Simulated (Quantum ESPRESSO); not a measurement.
Consider Al (Aluminum, Fm-3m).

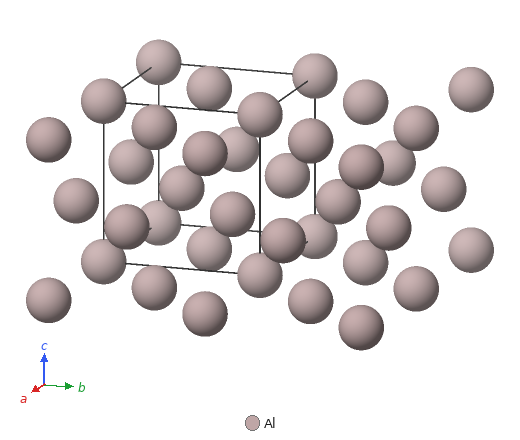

The structure (aluminium light grey). 2×2×1 conventional cells are drawn. Some periodic images of atoms are drawn too.

```cif
data_structure
_symmetry_space_group_name_H-M 'P 1'
_symmetry_Int_Tables_number 1
_cell_length_a 2.8635
_cell_length_b 2.8635
_cell_length_c 2.8635
_cell_angle_alpha 60.000
_cell_angle_beta 60.000
_cell_angle_gamma 60.000
_cell_volume 16.60
loop_
_atom_site_label
_atom_site_type_symbol
_atom_site_fract_x
_atom_site_fract_y
_atom_site_fract_z
_atom_site_occupancy
Al1 Al 0.00000 0.00000 0.00000 1
```

Absorber: atom 1, with 12 Al at 2.86 Å (cuboctahedral, site symmetry m-3m). Method: Quantum ESPRESSO XSpectra, PBE, excited-electron core hole (neutral cell), 8-atom cell with 5.7 Å between holes, 6×6×6 k points, dipole transitions, Lorentzian half width 0.3 eV up to 4 eV, rising linearly to 2.5 eV at 25 eV.

**Question.** What does the Al K edge look like?

Main maxima up to 24 eV above the zero (height): 1.5 eV (0.87), 2.3 eV (1.09), 4.0 eV (1.54), 5.4 eV (1.35), 6.3 eV (1.26) and 12.3 eV (1.13). A K edge sees empty p states on the absorber. The total-energy difference is 1571.03 eV. One term is added: -13.99 eV, since the hole is spin-paired here and a spin-polarised one costs that much less in the free atom (computed apart). The photon energy is then 1557.04 eV. The tabulated edge of the element is 1559 eV. The functional leaves an error of a few eV in such absolute values.

The Al K spectrum (energy from the energy zero of the input (xe0, at the border of filled and empty states); intensity scaled to a mean of 1 over the first 20 eV; the points at xe0, where the cut of filled states can leave a spike, are interpolated):

```csv
E (eV),intensity
-2.0,0.04
-0.5,0.13
1.0,0.82
2.5,1.06
4.0,1.53
5.5,1.31
7.0,1.03
8.5,0.98
10.0,1.02
11.5,1.08
13.0,1.10
14.5,1.00
16.0,0.93
17.5,0.85
19.0,0.78
20.5,0.71
22.0,0.63
23.5,0.56
25.0,0.52
26.5,0.53
28.0,0.62
29.5,0.79
31.0,0.98
```

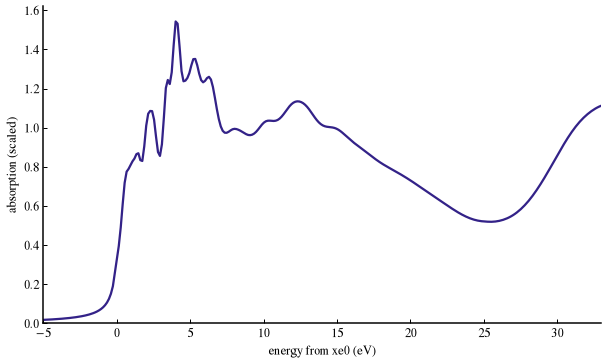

The Al K edge.

The holes are only 5.7 Å apart, so the shape is probably not converged with cell size; no larger cell was run here. Lifetime broadening is put in by hand, and intensities beyond about 20 eV depend on it and on the partial waves; weight that the partial waves miss at high energy is lost. The structure is a published determination, not relaxed.

Wall times of the underlying runs (PBE, Al, cutoff 40 Ry), on shared hosts:

| program | run | atoms | k-mesh | core hole | hardware | wall time |
| --- | --- | --- | --- | --- | --- | --- |
| Quantum ESPRESSO's pw.x | SCF | 1 | 11×11×11 | – | 8 MPI ranks of Arm Neoverse N1 | 1.7 s |
| Quantum ESPRESSO's pw.x | SCF | 8 | 6×6×6 | XCH | 8 MPI ranks of Arm Neoverse N1 | 8.7 s |
| Quantum ESPRESSO's xspectra.x | a stored spectrum broadened anew | 8 | 6×6×6 | XCH | 1 thread of Arm Neoverse N1 | 3.6 s |

Each time is that of one step. Some steps read the files of earlier runs, which need not all be listed here.

[Banner, clock and machine lines of the logs are left out without a mark of their own.]

[Logs are printed without paths, hosts, clocks, repeated set-up lines and the standing remarks that a program may print on its own settings, such as how far it seeks lower states.]

[Hosts, paths, dates, database ids (printed as entryN), source tags and the programs' standing remarks are cut or masked in the printed files.]

[Lists of maxima count a maximum above −3 eV only where it reaches 4 % of the highest in the window and stands out from its surroundings by 2 % of it (1.5 % where it reaches 55 %); shoulders and weaker maxima are passed over, and of the rest the first, up to two pre-edge ones and the few strongest are named.]

[This study's Quantum ESPRESSO runs used version 7.5.]
